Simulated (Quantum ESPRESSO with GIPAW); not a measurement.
# 27Al lines in one cell of Al5Si3C3N5: counting C neighbours

One ordered cell of 16 atoms, built on the structure of AlN, with part of the sites taken by another element. Each Al has 4 neighbours, n of them C and the rest N. The table gives each site's shielding less the mean over all Al atoms of the cell; the macroscopic shape term cancels in that difference. The pure end compounds are not shown. GIPAW with PBEsol and plane-wave PAW files from pslibrary 1.0.0 recipes (Al n, N n, Si n, C n), cutoffs 55 and 333 Ry, a 4×4×4 mesh in every shielding run (Quantum ESPRESSO with GIPAW, a patched development version), without spin-orbit coupling. Atoms and cell are relaxed in pw.x beforehand, with a coarser mesh. The cell was built from an entry of the Crystallography Open Database, taken as a prototype, and need not be a stable phase.

The cell as used in the shielding run:

```
Al N Si C
1.0
     6.28412   -0.04205    0.01221
    -3.17848    5.42119   -0.01221
     0.00987   -0.00570    4.97058
Al N Si C
5 5 3 3
Direct
  0.33705 0.16295 0.49551
  0.83818 0.66182 0.50838
  0.16104 0.83440 0.99805
  0.66560 0.33896 0.99805
  0.66870 0.83130 0.99970
  0.32648 0.64841 0.86651
  0.85159 0.17352 0.86651
  0.82896 0.67104 0.88814
  0.15855 0.34145 0.36720
  0.66112 0.83888 0.39632
  0.32659 0.67015 0.49990
  0.82985 0.17341 0.49990
  0.16985 0.33015 0.99249
  0.32293 0.17707 0.88792
  0.17483 0.82132 0.38771
  0.67868 0.32517 0.38771
```

| atom | like atoms | mean bond (Å) | n | σ_iso − mean, Al (ppm) |
| --- | --- | --- | --- | --- |
| 5 | 1 | 1.934 | 0 | 13.5 |
| 2 | 1 | 1.934 | 2 | -8.6 |
| 3 | 2 | 1.945 | 2 | ? |
| 1 | 1 | 1.963 | 3 | -5.4 |

**Task.** Fit σ_iso − mean, Al against x, the number n of C neighbours; judge whether a straight line is enough, and predict the withheld row (x = 2).

1. The 3 known rows give Σx = 5, Σy = -0.5, Σx² = 13 and Σxy = -33.4.

2. Slope b = (nΣxy − ΣxΣy)/(nΣx² − (Σx)²) = -6.9786 and intercept a = (Σy − bΣx)/n = 11.4643 ppm.

3. Residuals y − a − bx, in the order of the table: +2.0, -6.1, +4.1 ppm; r.m.s. 4.4 ppm, R² = 0.797. The line accounts for 80 % of the variance, but single rows lie well off it, so it is a rough guide only.

4. At x = 2, inside the fitted range, the line gives -2.5 ppm.

5. The run gives 0.3 ppm. The line misses by -2.8 ppm; that is within twice the r.m.s. of the fit. The rows are not monotonic, which a line can't follow.

On the line each C in place of N lowers the shielding by 7.0 ppm within this cell. Sites of the same n differ by up to 8.9 ppm, through bond lengths and farther neighbours. As a check without any fit, the differences weighted by the numbers of like atoms sum to zero, which fixes the withheld value up to rounding.

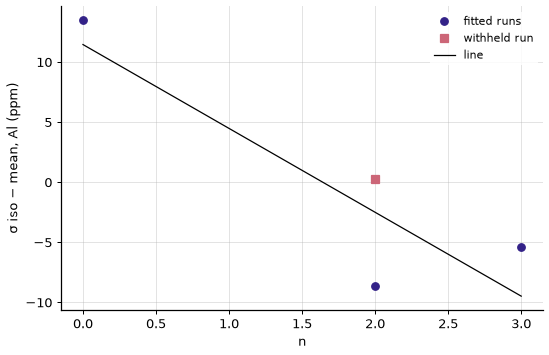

σ_iso − mean, Al against n.

Measured cost of this study's runs, whether or not they are used above (PBEsol, Al5Si3C3N5, 16 atoms, cutoff 55 Ry), all on 4 MPI ranks of Arm Neoverse V1, shared host:

| program | run | k-mesh | wall time |
| --- | --- | --- | --- |
| Quantum ESPRESSO's pw.x | cell relaxation | 2×2×3 | 6.3 min |
| Quantum ESPRESSO's pw.x | SCF | 4×4×4 | 1.7 min |
| Quantum ESPRESSO's gipaw.x | NMR shieldings | 4×4×4 | 23 min |

Each time is that of one step. Some steps read the files of earlier runs, which need not all be listed here.

[Logs are printed without paths, hosts, clocks, repeated set-up lines and the standing remarks that a program may print on its own settings, such as how far it seeks lower states.]

[Hosts, paths, dates, database ids (printed as entryN), source tags and the programs' standing remarks are cut or masked in the printed files.]

[This study's Quantum ESPRESSO runs used a patched development version (8.0dev).]
